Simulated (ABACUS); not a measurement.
System: Ag, space group Fm-3m (No. 225).

Structure:
```
CELL_PARAMETERS angstrom
0.00000 2.04275 2.04275
2.04275 0.00000 2.04275
2.04275 2.04275 0.00000
ATOMIC_POSITIONS crystal
Ag 0.00000 0.00000 0.00000
```

How it was computed, with ABACUS 3.10.1: DFT in plane waves or numerical atomic orbitals with pseudopotentials, no spin polarisation; energies at scaled volumes of the given cell, shape and fractions fixed, counted from the fit's minimum, third-order Birch-Murnaghan fit. Level: PBEsol.

```json
{"setting": "k mesh", "value": "10×10×10"}
{"setting": "occupations", "value": "Fermi–Dirac"}
{"setting": "smearing width", "value": "0.05 eV"}
{"setting": "potentials", "value": "PseudoDojo NC SR 0.4.1 PBE standard"}
{"setting": "wave cutoff", "value": "1361 eV"}
{"setting": "density cutoff", "value": "5442 eV"}
{"setting": "program settings", "value": "basis DZP"}
```

Describe the result: the energy and pressure against volume. The volume takes the values 16.03, 16.71, 17.39, 18.07 Å³/atom.

A third-order Birch–Murnaghan fit gives V0 = 16.82 Å³/atom, B0 = 115 GPa and B′ = 5.3. The energy is 14.91 meV/atom at volume 16.03 Å³/atom and 28.61 meV/atom at 18.07 Å³/atom; the lowest computed point is at volume 16.71 Å³/atom (0.28 meV/atom). The pressure falls from 6.37 GPa at volume 16.03 Å³/atom to −6.81 GPa at 18.07 Å³/atom, and changes sign near 16.83 Å³/atom.

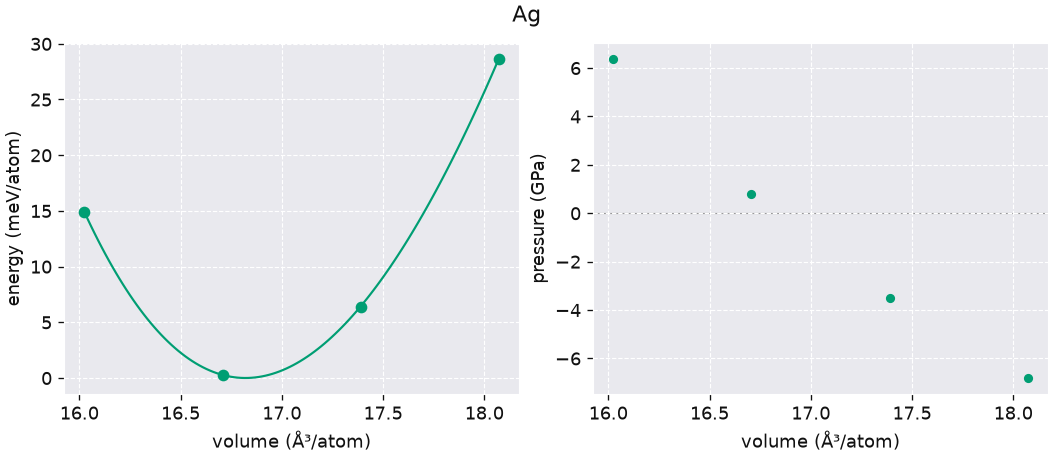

Note: home made orbitals.

Time and hardware: 4 of the runs behind this (PBEsol equation of state) took 3.3 to 3.6 s of wall time each, on 4 MPI ranks of Intel Xeon Platinum 8488C (Sapphire Rapids). The hosts were shared, so the times are rough.
